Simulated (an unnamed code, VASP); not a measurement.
## LaHf15O32 in two plane-wave programs

Wanted: the spread between two codes on one cell, functional and k mesh. The structure shown is the end of the VASP relaxation below.

Calculated with the unnamed code; plane waves, with VASP 6.6.1 beside it; single point at PBEsol.

**1. The starting structure**

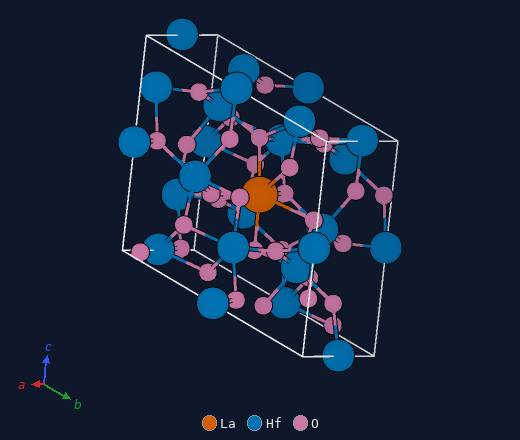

The starting structure, seen slightly off an axis (lanthanum orange, hafnium blue, oxygen pink). Bonds to atoms that aren't drawn are left out. Some periodic images of atoms are drawn too.

The cell holds 48 atoms: 1 La, 15 Hf and 32 O. Its edges and angles: a = 9.447 Å, b = 8.418 Å, c = 9.447 Å, α = 110.8°, β = 113.9°, γ = 108.2°. It derives from HfO2. Nearest the centre at fractional (0.582, 0.492, 0.367): La1 at 0.12 Å, O17 at 2.20 Å, O24 at 2.29 Å, O37 at 2.31 Å, O29 at 2.32 Å, O33 at 2.37 Å, O42 at 2.38 Å, O45 at 2.40 Å. The cell carries charge −1.

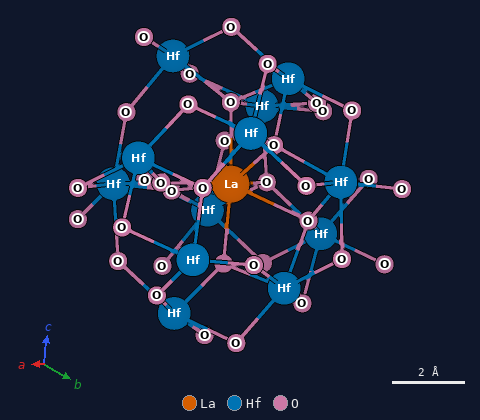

The atoms within 5 Å of the centre.

**2. VASP: relaxation, PBEsol**

This run makes the geometry at which the two programs are then compared.

Lines of VASP's logs that name or quote its potential files are left out.

INCAR

```
SYSTEM = LaHf15O32
PREC = Normal
ENCUT = 400
EDIFF = 1E-05
NELM = 120
ISMEAR = 0
SIGMA = 0.05
LREAL = Auto
ALGO = Fast
GGA = PS
NELECT = 264
NBANDS = 168
LASPH = .TRUE.
LORBIT = 11
LWAVE = True
LCHARG = .FALSE.
KPAR = 4
NCORE = 2
IBRION = 2
NSW = 50
ISIF = 2
EDIFFG = -0.03
POTIM = 0.4
MAXMIX = 40
ISYM = 0
```

POSCAR

```
LaHf15O32
1.0
   -5.9673531372      5.1550931106      5.2013982453
    4.2103679982     -5.1550931106      5.1530429201
    5.9673531372      5.1550931106     -5.2013982453
La Hf O
1 15 32
Direct
    0.5852304300      0.4944742100      0.3706138500
    0.0818768200      0.9923264200      0.3670382700
    0.0818768200      0.4923264200      0.8670382700
    0.5818768200      0.9923264200      0.8670382700
    0.8747118500      0.7576735800      0.8395504000
    0.3747118500      0.2576735800      0.8395504000
    0.3747118500      0.7576735800      0.3395504000
    0.8747118500      0.2576735800      0.3395504000
    0.4181231800      0.5076735800      0.6329617300
    0.9181231800      0.0076735800      0.6329617300
    0.9181231800      0.5076735800      0.1329617300
    0.4219557100      0.0159824400      0.1412015400
    0.1252881500      0.2423264200      0.1604496000
    0.6252881500      0.7423264200      0.1604496000
    0.6252881500      0.2423264200      0.6604496000
    0.1252881500      0.7423264200      0.6604496000
    0.5084004100      0.4591707000      0.1221475200
    0.0048688100      0.9563200200      0.1176422900
    0.0048688100      0.4563200200      0.6176422900
    0.5048688100      0.9563200200      0.6176422900
    0.6613222700      0.7936799800      0.7985487900
    0.1613222700      0.2936799800      0.7985487900
    0.1613222700      0.7936799800      0.2985487900
    0.6640264600      0.2934222700      0.3027137100
    0.4951311900      0.5436799800      0.8823577100
    0.9951311900      0.0436799800      0.8823577100
    0.9951311900      0.5436799800      0.3823577100
    0.4951311900      0.0436799800      0.3823577100
    0.3388113700      0.2067624000      0.2057158300
    0.8386777300      0.7063200200      0.2014512100
    0.8386777300      0.2063200200      0.7014512100
    0.3386777300      0.7063200200      0.7014512100
    0.8576529800      0.7090529000      0.5937028500
    0.3616918800      0.2143103300      0.5947293400
    0.3616918800      0.7143103300      0.0947293400
    0.8616918800      0.2143103300      0.0947293400
    0.3781227400      0.5385450300      0.4018855100
    0.8804190100      0.0356896700      0.3973815500
    0.8804190100      0.5356896700      0.8973815500
    0.3804190100      0.0356896700      0.8973815500
    0.1383081200      0.2856896700      0.4052706600
    0.6428280300      0.7841146000      0.4140031500
    0.6383081200      0.2856896700      0.9052706600
    0.1383081200      0.7856896700      0.9052706600
    0.6198720900      0.4625088600      0.6021430200
    0.1195809900      0.9643103300      0.6026184500
    0.1195809900      0.4643103300      0.1026184500
    0.6195809900      0.9643103300      0.1026184500
```

KPOINTS

```
Automatic mesh
0
Gamma
2 2 2
0 0 0
```

PAW data sets: La, Hf and O (PBE family, release 64).

Command:

```sh
> mpirun -np 8 vasp_std
```

Numbers of over 12 decimals in the logs are rounded to 6 here.

Log:

```text
[banner, memory and clock lines left out]
running    8 mpi-ranks, on    1 nodes
[...]
|                                                                             |
|               ----> ADVICE to this user running VASP <----                  |
|                                                                             |
|     You enforced a specific xc type in the INCAR file but a different       |
|     [... a line on the potential file left out ...]
|     I HOPE YOU KNOW WHAT YOU ARE DOING!                                     |
|                                                                             |

 LDA part: xc-table for (Slater+PW92), standard interpolation
 POSCAR, INCAR and KPOINTS ok, starting setup
[...]
entering main loop
       N       E                     dE             d eps       ncg     rms          rms(c)
DAV:   1     0.272785881513E+04    0.27279E+04   -0.10159E+05  2760   0.136E+03
DAV:   2    -0.125449968177E+03   -0.28533E+04   -0.26217E+04  3128   0.394E+02
[...]
RMM:  16    -0.494388921978E+03   -0.78847E-05   -0.83221E-05  2277   0.330E-02
   1 F= -.49438892E+03 E0= -.49438892E+03  d E =-.494389E+03
[... from here on, the cycles between the ionic steps are left out ...]
  35 F= -.49791091E+03 E0= -.49791091E+03  d E =-.173400E-02
  36 F= -.49791175E+03 E0= -.49791175E+03  d E =-.835651E-03
  37 F= -.49791191E+03 E0= -.49791191E+03  d E =-.100083E-02
  38 F= -.49791252E+03 E0= -.49791252E+03  d E =-.602713E-03
  39 F= -.49791269E+03 E0= -.49791269E+03  d E =-.774373E-03
  40 F= -.49791269E+03 E0= -.49791269E+03  d E =-.771625E-03
  41 F= -.49791269E+03 E0= -.49791269E+03  d E =-.779202E-03
  42 F= -.49791303E+03 E0= -.49791303E+03  d E =-.339043E-03
  43 F= -.49791318E+03 E0= -.49791318E+03  d E =-.483949E-03
  44 F= -.49791321E+03 E0= -.49791321E+03  d E =-.518104E-03
  45 F= -.49791322E+03 E0= -.49791322E+03  d E =-.522447E-03
  46 F= -.49791322E+03 E0= -.49791322E+03  d E =-.525394E-03
  47 F= -.49791322E+03 E0= -.49791322E+03  d E =-.524993E-03
  48 F= -.49791348E+03 E0= -.49791348E+03  d E =-.260046E-03
 trial-energy change:   -0.000260  1 .order   -0.000254   -0.000360   -0.000149
 step:   1.1122(harm=  1.1122)  dis= 0.00148  next Energy=  -497.913525 (dE=-0.307E-03)
 reached required accuracy - stopping structural energy minimisation
 writing wavefunctions
```

From OUTCAR (step 2):

```text
  Total        6.7763691     10.2330690      1.9990060      2.4344352     -0.5121579      4.4960039
  in kB       20.0006528     30.2032044      5.9001251      7.1853072     -1.5116491     13.2700879
  external PRESSURE =      18.7013274 kB  Pullay stress =       0.0000000 kB

 POSITION                                       TOTAL-FORCE (eV/Angst)
 -----------------------------------------------------------------------------------
      0.74736      2.44808      3.70479        -0.003623      0.006665      0.003165
      5.88548     -2.76978      3.61858        -0.000027     -0.002370      0.001749
      6.77490      2.35286     -1.54683        -0.000662     -0.004259      0.003187
      5.89790      2.37737      3.61858        -0.012541     -0.014940     -0.017338
      3.04246      4.96511      4.09710        -0.002417      0.005187      0.011679
      3.83740      4.91237     -1.07408         0.000522      0.010737     -0.005506
      2.98494     -0.20263      4.09860        -0.007525     -0.011893     -0.000385
     -2.15980      4.98236      4.11026         0.003718      0.010386      0.003461
      3.42527      2.79635      1.50731         0.000358     -0.002703      0.006743
     -1.63757      7.95822      1.55035         0.004749      0.000192     -0.000254
     -2.55620      2.82429      6.70206         0.012437      0.002627      0.014305
      2.50181     -2.34448      6.63037        -0.004866     -0.000612     -0.005593
      1.25244      0.23782      1.06451         0.001904     -0.001629      0.001766
      0.32344      0.21321      6.25151        -0.002369      0.011495     -0.000480
[...]
-----------------------------------------------------------------------------------
    total drift:                               -0.014578      0.103572      0.043581

  FREE ENERGIE OF THE ION-ELECTRON SYSTEM (eV)
  ---------------------------------------------------
  free  energy   TOTEN  =      -497.9134785789 eV

  energy  without entropy=     -497.9134785789  energy(sigma->0) =     -497.91347858

 reached required accuracy - stopping structural energy minimisation

[... 2 further parts left out ...]
```

(Continued in part 2 of 2.)

[Lines on the potential files, build, host, timing and source positions are cut from VASP's logs without a mark.]

[Logs are printed without paths, hosts, clocks, repeated set-up lines and the standing remarks that a program may print on its own settings, such as how far it seeks lower states.]

[Hosts, paths, dates, database ids (printed as entryN), source tags and the programs' standing remarks are cut or masked in the printed files.]
